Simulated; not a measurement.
# Angle-resolved view of bilayer T-PtS2, part 2 of 4

Wanted: the bands by layer, the work function or ionisation potential, and valence spectra of bilayer T-PtS2. Spin–orbit coupling is left out of the bands unless a step names it.

DFT, PBEsol, plane-wave PAW, default files, scalar-relativistic.

So far, gap on the k-mesh (eV): step 2 (relaxation) 0.958.

### 3. Bands by layer

The main run: bands along the zone's path, each state's share in the top and middle regions, the DOS and the planar potential.

input.yaml

```yaml
crystal:
  lattice:
    - [3.5432000002, 0.0, 0.0]
    - [-1.7716000001, 3.0685012108, 0.0]
    - [0.0, 0.0, 22.3264152]
  atoms:
    - { symbol: S, position: [0.3333333333, 0.6666666667, 0.6536181577] }
    - { symbol: Pt, position: [0.0, 0.0, 0.5988267342] }
    - { symbol: S, position: [0.6666666667, 0.3333333333, 0.5456447219] }
    - { symbol: S, position: [0.3333333333, 0.6666666667, 0.4543552781] }
    - { symbol: Pt, position: [0.0, 0.0, 0.4011732658] }
    - { symbol: S, position: [0.6666666667, 0.3333333333, 0.3463818423] }
kpoints:
  mp_grid: { grid: [12, 12, 1] }
scf:
  occupations: { method: fermi_dirac, width: 0.02 }
  n_extra_bands: 8
hamiltonian:
  xc: pbesol
  pseudopotentials: { kind: paw }
output:
  forces: true
  write_potential: true
  volumetric_format: []
  dos:
    projected: true
    de: 0.05
    e_range: [-30, 12]
    method: { smearing: { sigma: 0.12, scheme: gaussian } }
  eigenstates:
    kpoints:
      - [0.33333333, 0.33333333, 0.0]
      - [0.31666667, 0.31666667, 0.0]
      - [0.3, 0.3, 0.0]
      - [0.28333333, 0.28333333, 0.0]
      - [0.26666667, 0.26666667, 0.0]
      - [0.25, 0.25, 0.0]
      # [... 40 more points ...]
      - [0.36666667, 0.26666667, 0.0]
      - [0.35, 0.3, 0.0]
    e_range: [-8.0, 6.0]
    unfold:
      supercell_matrix: [[1, 0, 0], [0, 1, 0], [0, 0, 1]]
      layers:
        axis: 3
        edges: [0.167222, 0.413693, 0.567211, 0.567311, 0.832778]
```

On the command line:

```bash
dft run input.yaml --threads 4 --pin off --max-ram 11264MiB --backend cpu --events-out ev --progress --plain --runs-dir out
```

Numbers of over 12 decimals in the logs are rounded to 6 here.

Output:

```text
[...]
Crystal: 6 atoms, lattice volume = 242.740 Å³
Basis set: ecut = 420 eV, 4689 PW (Γ), exchange–correlation on 48×48×300 points (8 copies of the dense FFT grid, shifted against one another)
Bands: 38, of which v1, the nominal top of the filled ones, is band 30 counted from 1 (29 counted from 0)
Symmetry: 12 space group operations
[...]
k-points: 19 of 144
[...]
SCF iter   1: F=—  HF=-28309.668547 eV  |F-HF|=—  |Δ(HF+E_count)|=         —  Δρ=3.32e-3  dr2=8.66e-2  ethr=1.77e-3  ⟨swp⟩=10.9  Hψ=4024  notcnv=0  defer=2
[...]
SCF iter   8: F=-28309.658157 eV  HF=-28309.658157 eV  |F-HF|=2.73e-9  |Δ(HF+E_count)|=   7.44e-7  Δρ=3.58e-6  dr2=6.95e-8  ethr=1.67e-10  ⟨swp⟩=18.4  Hψ=6841  notcnv=0
SCF 1 converged in 8 iterations: F = -28309.658157 eV  dr2 = 6.95e-8
[...]
NSCF: frozen V_eff on 48 k-points
SCF converged after 8 iterations
Free energy (F): -28309.658157 eV
[...]
Internal energy: -28309.658157 eV  (E = F + TS)
E sigma→0 (E₀):  -28309.658157 eV
Fermi energy:    2.396523 eV
[...]
--- Forces (eV/Å), atoms counted from 1 ---
  atom   1  S      0.00000000    -0.00000000     0.06576945
  atom   2  Pt     0.00000000     0.00000000     0.13819660
  atom   3  S      0.00000000     0.00000000     0.07037090
  atom   4  S     -0.00000000    -0.00000000    -0.07037090
  atom   5  Pt    -0.00000000    -0.00000000    -0.13819660
  atom   6  S      0.00000000     0.00000000    -0.06576945
  max |Σ_I F_I| component: 2.78e-17 eV/Å
--- Band table (eV; the first three rows and the last of 19) ---
  k-point 0: bands = [... 26 lower, 0.3555, 0.7828, 0.7828, 1.8855, 3.8403, 3.8403, 4.6250, 4.6250, ... 4 higher]
  k-point 1: bands = [... 26 lower, 0.5903, 0.8251, 0.8896, 2.0779, 3.5024, 3.6931, 4.1831, 4.5412, ... 4 higher]
  k-point 2: bands = [... 26 lower, 0.6477, 0.8636, 0.9495, 1.7379, 3.3031, 3.4379, 3.5148, 4.3597, ... 4 higher]
  k-point 18: bands = [... 26 lower, -0.0442, -0.0442, 0.4229, 0.4229, 2.8431, 2.8431, 4.0770, 4.0770, ... 4 higher]
```

Elapsed: 9.4 s, on 4 threads of Arm Neoverse V1, shared host; peak memory 0.66 GiB; 36 s of CPU time.

This step gave:

| Item | Value |
| --- | --- |
| free energy | -28309.6582 eV |
| Fermi energy | 2.397 eV |
| gap on the k-mesh | 0.6525 eV |
| zero of energy | valence-band maximum |
| share of occupied states in no projected shell | 0.0112 of the occupied states in the window |
| ionisation potential, upper face | 5.352 eV |
| upper vacuum level less the lowest empty level (Kohn–Sham affinity) | 4.814 eV |
| ionisation potential, lower face | 5.352 eV |
| gap on the path | 0.538 eV |

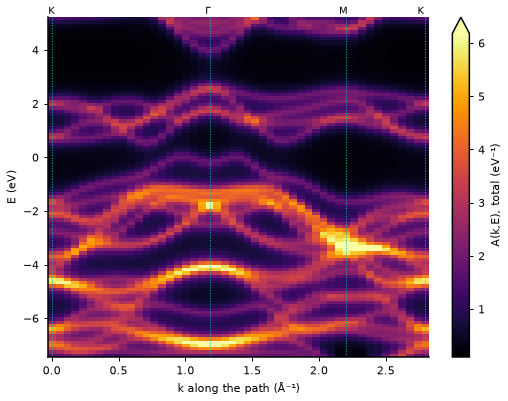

A(k,E), total over k along the path and E. Zero: valence-band maximum.

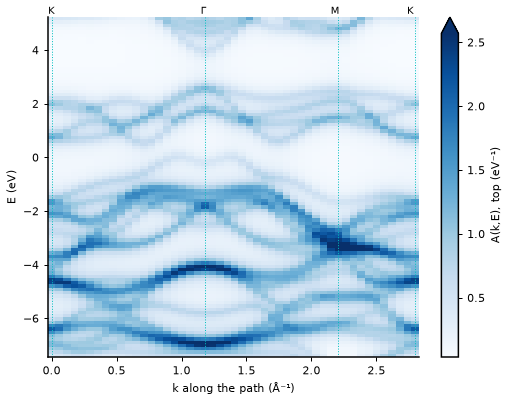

A(k,E), top over k along the path and E. Zero: valence-band maximum.

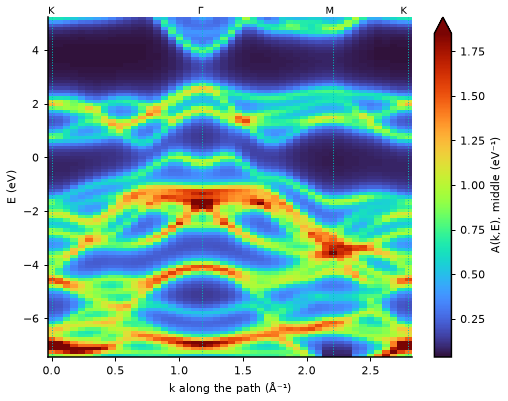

A(k,E), middle over k along the path and E. Zero: valence-band maximum.

Peaks of A(k,E) at the labelled points: for each region the eleven nearest the zero at most, each over 6 % of that point's highest, and the highest may be left out; weight and spread sum the levels within three half widths or 0.3 eV, so near peaks share levels. Peaks of the spectral function, the first 40 of 89 rows:

| point | weight on | E (eV) | A (1/eV) | weight near the peak | rms spread of levels (eV) |
| --- | --- | --- | --- | --- | --- |
| K | total | -6.96 | 4.511 | 6 | 0.328 |
| K | total | -6.4 | 5.193 | 5 | 0.275 |
| K | total | -4.6 | 6.051 | 5 | 0.214 |
| K | total | -4.12 | 3.257 | 7 | 0.413 |
| K | total | -3.7 | 3.966 | 3 | 0.197 |
| K | total | -2.78 | 2.259 | 1 | 0 |
| K | total | -2.12 | 3.96 | 4 | 0.234 |
| K | total | -1.66 | 3.851 | 4 | 0.234 |
| K | total | 0.76 | 3.33 | 2 | 0 |
| K | total | 2 | 3.307 | 2 | 0 |
| K | top | -6.94 | 1.212 | 2.028 | 0.314 |
| K | top | -6.38 | 2.16 | 1.787 | 0.253 |
| K | top | -4.6 | 2.46 | 1.976 | 0.204 |
| K | top | -4.12 | 1.22 | 2.848 | 0.423 |
| K | top | -3.7 | 1.67 | 1.208 | 0.188 |
| K | top | -2.78 | 0.695 | 0.265 | 0 |
| K | top | -2.12 | 1.599 | 1.674 | 0.233 |
| K | top | -1.66 | 1.636 | 1.674 | 0.233 |
| K | top | 0.76 | 1.369 | 0.827 | 0 |
| K | top | 2 | 1.125 | 0.676 | 0 |
| K | middle | -6.96 | 2.486 | 2.379 | 0.281 |
| K | middle | -6.44 | 1.231 | 1.806 | 0.254 |
| K | middle | -4.56 | 1.562 | 1.337 | 0.223 |
| K | middle | -4.12 | 0.958 | 1.781 | 0.391 |
| K | middle | -3.7 | 0.957 | 0.778 | 0.207 |
| K | middle | -2.78 | 0.972 | 0.502 | 0 |
| K | middle | -2.12 | 1.105 | 0.978 | 0.231 |
| K | middle | -1.68 | 0.862 | 0.978 | 0.231 |
| K | middle | 0.76 | 0.878 | 0.52 | 0 |
| K | middle | 2 | 1.298 | 0.794 | 0 |
| Γ | total | -5.8 | 1.943 | 1 | 0 |
| Γ | total | -4.08 | 6.413 | 4 | 0.027 |
| Γ | total | -2.5 | 2.281 | 1 | 0 |
| Γ | total | -1.78 | 6.394 | 6 | 0.24 |
| Γ | total | -1.32 | 4.319 | 6 | 0.24 |
| Γ | total | -0.2 | 1.889 | 1 | 0 |
| Γ | total | 1.76 | 3.473 | 2 | 0 |
| Γ | total | 2.54 | 3.484 | 2 | 0 |
| Γ | total | 3.96 | 1.936 | 1 | 0 |
| Γ | total | 4.64 | 2.34 | 2 | 0.176 |

The DOS has structure finer than the step of the table below, so its rows give means over 2 eV, whole bins alone (the curve runs from -17.6 to 4.89 eV). Peaks (eV: height): total -13.3: 8.64, -6.7: 7.72, -4.5: 8.40, -3.2: 10.1; S 3p -7.3: 3.71, -1.5: 4.60, 1.3: 3.74, 2.0: 3.99; Pt 5d -7.3: 2.30, -6.4: 4.18, -4.5: 5.00, -3.2: 7.08; S 3s -13.3: 7.25; Pt 6s -14.8: 0.404, -14.5: 0.350, -7.3: 0.419, -3.2: 0.458.

* holds the states left over by the projection beside any projected weight of its own. Table of DOS by E, zero at the valence-band maximum; means over each step; values in states/eV/cell:

| E (eV) | total | S 3p | Pt 5d | S 3s | Pt 6s | Pt 6p* |
| --- | --- | --- | --- | --- | --- | --- |
| -16 | 0.307 | 0.0132 | 0.00362 | 0.192 | 0.0968 | 4.6e-4 |
| -14 | 3.31 | 0.126 | 0.317 | 2.63 | 0.223 | 0.00950 |
| -12 | 0.379 | 0.00633 | 0.0396 | 0.331 | 1.8e-4 | 8.6e-4 |
| -10 | 0 | 0 | 0 | 0 | 0 | 0 |
| -8 | 1.58 | 0.882 | 0.515 | 0.0343 | 0.130 | 0.0143 |
| -6 | 5.26 | 2.33 | 2.53 | 0.187 | 0.152 | 0.0648 |
| -4 | 5.62 | 1.74 | 3.50 | 0.183 | 0.123 | 0.0796 |
| -2 | 5.02 | 3.15 | 1.61 | 0.103 | 0.0489 | 0.107 |
| 0 | 1.25 | 0.785 | 0.353 | 0.0643 | 0.00414 | 0.0433 |
| 2 | 3.27 | 2.07 | 0.955 | 0.0964 | 0.0174 | 0.134 |

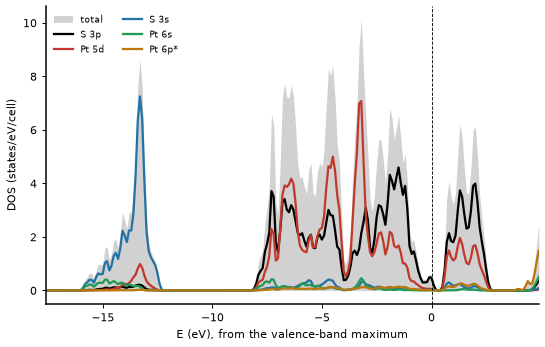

DOS, plotted against E.

This run's widths, added to any smearing of the DOS itself: Gaussian 0.3 eV, Lorentzian 0.2 eV plus 0.08 an eV of depth. The intensity by binding energy, zero at the valence-band maximum; values in % of the maximum within 13 eV:

| binding energy (eV) | 21.2 eV | 100 eV | 1486.7 eV | 2984.3 eV | 9251.7 eV |
| --- | --- | --- | --- | --- | --- |
| 0.0 | 10.3 | 10.8 | 5.40 | 4.76 | 4.64 |
| 2.5 | 78.3 | 82.1 | 57.3 | 54.8 | 53.8 |
| 5.0 | 82.8 | 88.4 | 72.5 | 70.9 | 70.8 |
| 7.5 | 42.3 | 40.8 | 33.0 | 31.6 | 32.5 |
| 10.0 | 2.77 | 5.11 | 4.03 | 3.75 | 4.20 |
| 12.5 | - | 27.0 | 20.0 | 17.6 | 21.7 |
| 15.0 | - | 16.1 | 14.2 | 12.8 | 17.6 |
| 17.5 | - | 2.38 | 2.01 | 1.82 | 2.38 |

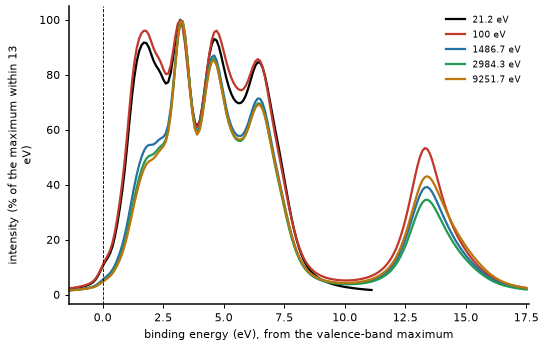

Intensity, plotted against binding energy.

Maxima picked by a test of local sharpness, so broad peaks and shoulders can be missing; peaks within 0.45 eV of a curve's cut are left out. Valence peaks, by row:

| photon energy (eV) | binding energy (eV) | height (% of the maximum within 13 eV) | main shell | its share (%) |
| --- | --- | --- | --- | --- |
| 21.2 | 6.431 | 84.65 | Pt 5d | 54.97 |
| 21.2 | 4.631 | 93.1 | Pt 5d | 61.71 |
| 21.2 | 3.231 | 100 | Pt 5d | 68.11 |
| 21.2 | 1.731 | 91.76 | S 3p | 65.79 |
| 100 | 13.33 | 53.35 | S 3s | 87.54 |
| 100 | 6.431 | 85.67 | Pt 5d | 49.87 |
| 100 | 4.681 | 96.14 | Pt 5d | 54.12 |
| 100 | 3.181 | 100 | Pt 5d | 61.31 |
| 100 | 1.731 | 96.11 | S 3p | 68.51 |
| 1487 | 13.38 | 39.16 | S 3s | 79.51 |
| 1487 | 6.431 | 71.46 | Pt 5d | 87.65 |
| 1487 | 4.581 | 87.14 | Pt 5d | 89.28 |
| 1487 | 3.281 | 100 | Pt 5d | 91.96 |
| 2984 | 13.38 | 34.55 | S 3s | 76.11 |
| 2984 | 6.431 | 69.7 | Pt 5d | 92.78 |
| 2984 | 4.581 | 86.03 | Pt 5d | 93.36 |
| 2984 | 3.281 | 100 | Pt 5d | 94.94 |
| 9252 | 13.38 | 43.03 | S 3s | 78.46 |
| 9252 | 6.431 | 69.18 | Pt 5d | 91.85 |
| 9252 | 4.581 | 85.4 | Pt 5d | 92.41 |
| 9252 | 3.281 | 100 | Pt 5d | 93.28 |

From the valence-band maximum. Table of planar mean, electrostatic potential by z:

| z (Å) | planar mean, electrostatic potential (eV) |
| --- | --- |
| 0 | 5.35 |
| 2 | 5.35 |
| 4 | 5.35 |
| 6 | 5.15 |
| 8 | -7.94 |
| 10 | -7.73 |
| 12 | -6.08 |
| 14 | -10.4 |
| 16 | 4.80 |
| 18 | 5.35 |
| 20 | 5.35 |
| 22 | 5.35 |

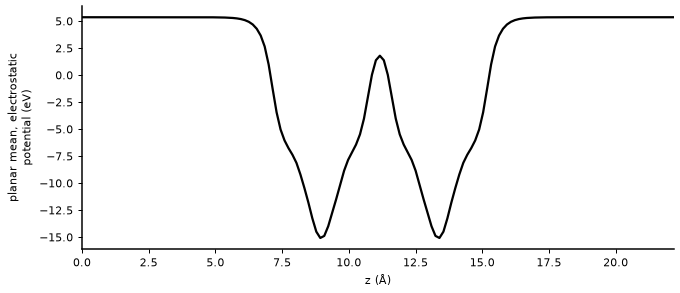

Planar mean, electrostatic potential, plotted against z.

Shapes are the site's partial DOS without matrix elements, which overweights lines from ligand s bands. The intensity by emission energy less the core level's binding energy, zero at the valence-band maximum; read off at these points; values in % of the unpolarised maximum:

| emission energy less the core level's binding energy (eV) | S K-beta | S K-beta, E along x | S K-beta, E along y | S K-beta, E along z | S L2,3 | Pt L-beta5 |
| --- | --- | --- | --- | --- | --- | --- |
| -17.0 | 0.953 | 0.863 | 0.863 | 1.14 | 6.27 | 8.94 |
| -16.0 | 1.52 | 1.29 | 1.29 | 1.98 | 15.7 | 10.9 |
| -15.0 | 2.63 | 2.12 | 2.12 | 3.65 | 39.2 | 13.4 |
| -14.0 | 3.67 | 2.86 | 2.86 | 5.27 | 81.7 | 16.2 |
| -13.0 | 3.47 | 2.71 | 2.71 | 4.98 | 87.3 | 19.0 |
| -12.0 | 2.80 | 2.57 | 2.57 | 3.26 | 27.7 | 22.2 |
| -11.0 | 3.23 | 3.31 | 3.31 | 3.06 | 9.11 | 26.8 |
| -10.0 | 4.92 | 5.27 | 5.27 | 4.22 | 4.59 | 34.0 |
| -9.0 | 9.98 | 11.0 | 11.0 | 8.04 | 3.03 | 44.9 |
| -8.0 | 29.7 | 33.0 | 33.0 | 23.1 | 3.39 | 59.6 |
| -7.0 | 63.5 | 72.5 | 72.5 | 45.5 | 5.84 | 75.8 |
| -6.4 | 70.8 | 81.2 | 81.2 | 50.1 | 7.73 | 84.5 |
| -6.0 | 69.3 | 77.0 | 77.0 | 54.0 | 9.57 | 89.6 |
| -5.0 | 66.2 | 66.9 | 66.9 | 64.8 | 11.6 | 98.1 |
| -4.0 | 55.8 | 58.6 | 58.6 | 50.2 | 6.57 | 99.6 |
| -3.0 | 70.3 | 67.9 | 67.9 | 75.0 | 8.43 | 93.0 |
| -2.0 | 97.0 | 80.3 | 80.3 | 130 | 5.36 | 79.2 |
| -1.7 | 99.9 | 82.8 | 82.8 | 134 | 4.54 | 74.2 |
| -1.0 | 72.1 | 58.5 | 58.5 | 99.3 | 2.47 | 62.1 |
| 0.0 | 21.3 | 16.1 | 16.1 | 31.5 | 1.19 | 46.0 |
| 1.0 | 6.46 | 5.38 | 5.38 | 8.62 | 0.389 | 33.5 |

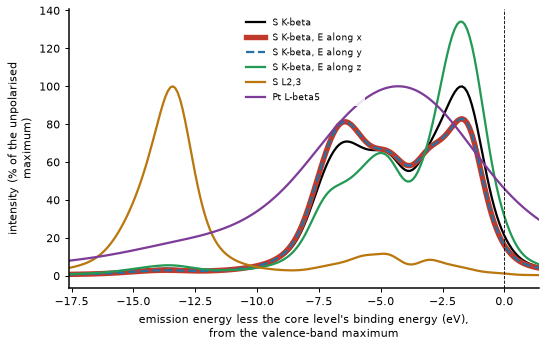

Intensity against emission energy less the core level's binding energy.

Shapes are the site's partial DOS without matrix elements, which overweights lines from ligand s bands. Emission peaks, by row:

| line | energy (eV) | height (%) |
| --- | --- | --- |
| S K-beta | -6.381 | 70.88 |
| S K-beta | -1.731 | 100 |
| S K-beta, E along x | -6.431 | 81.33 |
| S K-beta, E along x | -1.731 | 82.89 |
| S K-beta, E along y | -6.431 | 81.33 |
| S K-beta, E along y | -1.731 | 82.89 |
| S K-beta, E along z | -4.981 | 64.83 |
| S K-beta, E along z | -1.731 | 134.2 |
| S L2,3 | -13.43 | 100 |
| S L2,3 | -2.981 | 8.436 |
| Pt L-beta5 | -4.281 | 100 |

The broadened DOS, unweighted empty DOS by E, zero at the valence-band maximum; read off at these points:

| E (eV) | broadened DOS, unweighted empty DOS (states/eV/cell) |
| --- | --- |
| -0.96 | 0 |
| -0.66 | 0 |
| -0.36 | 3.6e-5 |
| -0.06 | 0.00593 |
| 0.04 | 0.0227 |
| 0.24 | 0.197 |
| 0.54 | 1.47 |
| 0.84 | 3.26 |
| 1.14 | 4.44 |
| 1.34 | 4.86 |
| 1.44 | 4.81 |
| 1.84 | 4.79 |
| 2.14 | 4.01 |
| 2.44 | 1.78 |
| 2.74 | 0.360 |
| 3.04 | 0.0231 |
| 3.34 | 0.00104 |
| 3.64 | 0.0101 |
| 3.94 | 0.0460 |
| 4.24 | 0.184 |

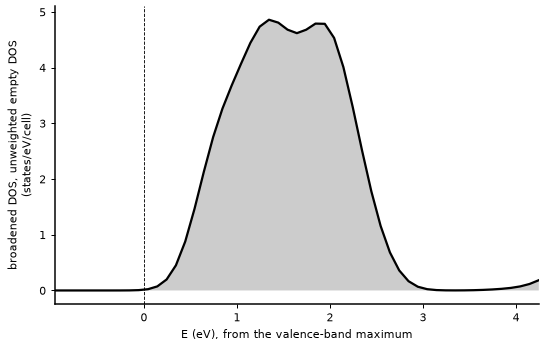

Broadened DOS, unweighted empty DOS against E.

Recipe: projected DOS times atomic cross section and asymmetry factor (linear light, 10° from the polarisation), occupied states only, Fermi edge at 300 K, a Lorentzian width of 0.2 eV growing by 0.08 eV per eV of binding energy, and a resolution of 0.3 eV. Each atom is damped by exp[−depth/(λ cos θ)], θ = 75° from the normal, λ from the universal curve. Curves are cut 10 eV under the photon energy, above any shell that the free atom's threshold puts out of reach, or at the lower edge of the window: 11.2 eV at 21.2 eV, 17.6 eV at 100 eV, 17.6 eV at 1486.7 eV, 17.6 eV at 2984.3 eV and 17.6 eV at 9251.7 eV. A star in tables and legends marks shells that hold the states left over by the projection (1.1 % of the filled ones), a stand-in for orbitals that the files don't project on. Matrix elements of the solid and inelastic losses aren't modelled, nor non-dipole terms, which matter above 3 keV.

How the area divides among the shells (%):

| shell | 21.2 eV | 100 eV | 1486.7 eV | 2984.3 eV | 9251.7 eV |
| --- | --- | --- | --- | --- | --- |
| S 3s | 0.0 | 19.4 | 18.1 | 16.2 | 20.0 |
| S 3p | 48.8 | 41.8 | 7.9 | 3.3 | 1.1 |
| Pt 6s | 0.1 | 0.2 | 1.0 | 1.4 | 4.3 |
| Pt 5d | 50.8 | 38.6 | 72.9 | 79.0 | 74.3 |

Regions along c: top from 12.7 to 18.6 Å, middle from 9.2 to 12.7 Å.

States with weight above 0.08 nearest the zero at K of the zone, within the window kept, -7.7 to 5.2 eV (levels that the program groups as degenerate share a row):

| E (eV) | weight, total | weight, top | weight, middle |
| --- | --- | --- | --- |
| -4.68 | 2.00 | 0.86 | 0.41 |
| -4.53 | 2.00 | 0.78 | 0.59 |
| -4.10 | 1.00 | 0.34 | 0.33 |
| -3.70 | 1.00 | 0.43 | 0.23 |
| -3.67 | 1.00 | 0.44 | 0.22 |
| -2.79 | 1.00 | 0.27 | 0.50 |
| -2.12 | 2.00 | 0.81 | 0.56 |
| -1.66 | 2.00 | 0.86 | 0.42 |
| 0.77 | 2.00 | 0.83 | 0.52 |
| 2.00 | 2.00 | 0.68 | 0.79 |

States with weight above 0.08 nearest the zero at Γ of the zone, within the window kept, -7.7 to 5.2 eV (levels that the program groups as degenerate share a row):

| E (eV) | weight, total | weight, top | weight, middle |
| --- | --- | --- | --- |
| -4.06 | 2.00 | 0.89 | 0.47 |
| -2.52 | 1.00 | 0.31 | 0.45 |
| -1.86 | 1.00 | 0.42 | 0.20 |
| -1.85 | 1.00 | 0.41 | 0.22 |
| -1.72 | 2.00 | 0.52 | 1.02 |
| -1.29 | 2.00 | 0.62 | 0.82 |
| -0.19 | 1.00 | 0.23 | 0.59 |
| 1.76 | 2.00 | 0.71 | 0.65 |
| 2.55 | 2.00 | 0.68 | 0.72 |
| 3.96 | 1.00 | 0.30 | 0.46 |

States with weight above 0.08 nearest the zero at M of the zone, within the window kept, -7.7 to 5.2 eV (levels that the program groups as degenerate share a row):

| E (eV) | weight, total | weight, top | weight, middle |
| --- | --- | --- | --- |
| -3.28 | 1.00 | 0.45 | 0.19 |
| -3.18 | 1.00 | 0.44 | 0.21 |
| -2.99 | 1.00 | 0.34 | 0.39 |
| -2.84 | 1.00 | 0.44 | 0.21 |
| -2.69 | 1.00 | 0.46 | 0.14 |
| -1.66 | 1.00 | 0.25 | 0.56 |
| 1.44 | 1.00 | 0.35 | 0.36 |
| 1.48 | 1.00 | 0.39 | 0.29 |
| 2.10 | 1.00 | 0.41 | 0.26 |
| 2.48 | 1.00 | 0.34 | 0.38 |

The largest force component on a free atom is 0.138 eV/Å. The relaxation held a dispersion term that this run leaves out, so the two needn't agree; the term doesn't enter the levels.

[end of part 2 of 4]

[Logs are printed without paths, hosts, clocks, repeated set-up lines and the standing remarks that a program may print on its own settings, such as how far it seeks lower states.]

[Hosts, paths, dates, database ids (printed as entryN), source tags and the programs' standing remarks are cut or masked in the printed files.]

[Maps of the electrostatic potential energy from the program leave out the sawtooth potential of an applied field or a dipole correction, so their vacuum need not be flat; work functions include it.]
